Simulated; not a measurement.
## Run report: C2H6BrNSi, single-point calculation

C2H6BrNSi, SMILES C=C(Br)N[SiH3], computed with RKS B2PLYP (frozen core)/def2-TZVPP.

The geometry comes from this level: PBE0-D4/def2-TZVP.

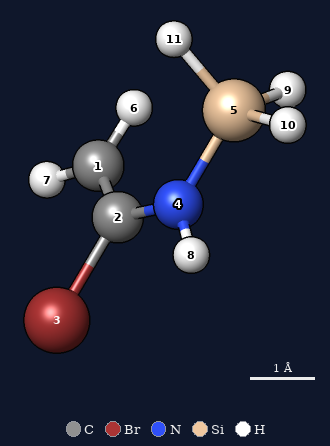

Figure 1. The input geometry (ball-and-stick view, seen at a tilt; atoms are numbered from 1 in the order of the input). Bond lengths as drawn: Br–C 1.90 Å, C–C 1.33 Å, C–H 1.08 Å, C–N 1.37 Å, H–N 1.01 Å, H–Si 1.48 to 1.49 Å and N–Si 1.74 Å.

## Input
```yaml
crystal:
  periodic: [false, false, false]
  atoms:
    - {symbol: C, position_ang: [0.113097, 1.370506, 1.014384]}
    - {symbol: C, position_ang: [-0.218471, 0.087809, 1.134163]}
    - {symbol: Br, position_ang: [-0.597977, -0.630131, 2.853218]}
    - {symbol: N, position_ang: [-0.302412, -0.842830, 0.128759]}
    - {symbol: Si, position_ang: [0.218092, -0.576377, -1.508076]}
    - {symbol: H, position_ang: [0.295522, 1.799082, 0.034841]}
    - {symbol: H, position_ang: [0.206936, 2.010501, 1.876803]}
    - {symbol: H, position_ang: [-0.729215, -1.716714, 0.384915]}
    - {symbol: H, position_ang: [-0.572845, 0.492796, -2.172071]}
    - {symbol: H, position_ang: [0.004160, -1.871503, -2.196476]}
    - {symbol: H, position_ang: [1.648315, -0.180139, -1.529761]}
basis:
  gaussian: {orbitals: def2-TZVPP}
hamiltonian: {xc: {name: B2PLYP}}
```

Run on 4 threads of Arm Neoverse V1, 23 GiB of memory available, shared host.

Run as:
```bash
dft run in.yaml --threads 4 --pin off --events-out ev --progress --plain --max-ram 10444MiB
```

## Log
```
Functional definition: B2PLYP
  name "B2PLYP"
  cite "Grimme, J. Chem. Phys. 124, 034108 (2006) doi:10.1063/1.2148954"
  cite "Becke, Phys. Rev. A 38, 3098 (1988) doi:10.1103/PhysRevA.38.3098"
  cite "Lee, Yang & Parr, Phys. Rev. B 37, 785 (1988) doi:10.1103/PhysRevB.37.785"
  parameter a = 0.53
  parameter c = 0.27
  exchange = (1 - a)*b88_x + a*exact_x
  correlation = (1 - c)*lyp_c + c*(mp2_os + mp2_ss)
1602 factors; integrals over basis functions are off by at most 1.1e-3 eV
mean field evaluation 1: about -81556.2670 eV, gradient 5.2e1 eV
mean field evaluation 2: about -81556.4378 eV, gradient 5.2e1 eV
mean field evaluation 4: about -81562.0503 eV, gradient 5.0e0 eV
mean field evaluation 8: about -81562.1101 eV, gradient 6.6e-1 eV
mean field evaluation 16: about -81562.1111 eV, gradient 2.7e-4 eV
mean field -81562.11107401 eV, -2997.3522971852 hartree, gradient 2.8e-6 eV, S^2 0.000000; 0 other end points of the search recorded, 0 dependent functions left out
17 core orbitals not correlated: weight in the atoms' cores, before any rotation towards them, 1.000 or more for the frozen orbitals, at most 0.000 for the correlated occupied ones
reference -81562.11125649 eV, -2997.3523038915 hartree; 20, 20 occupied and 230, 230 virtual orbitals, 1602 factors
second order -30.87904839 eV of doubles, -0.00000000 eV of singles
Total energy: -81570.44859956 eV, -2997.6586955979 hartree
```

## Summary

- outcome: converged
- total energy: −81570.4486 eV
- mean-field energy: −81562.1113 eV
- SCF solution under orbital rotations: stable
- wall time: 8.5 s (CPU time 33 s)
- peak memory: 0.78 GiB
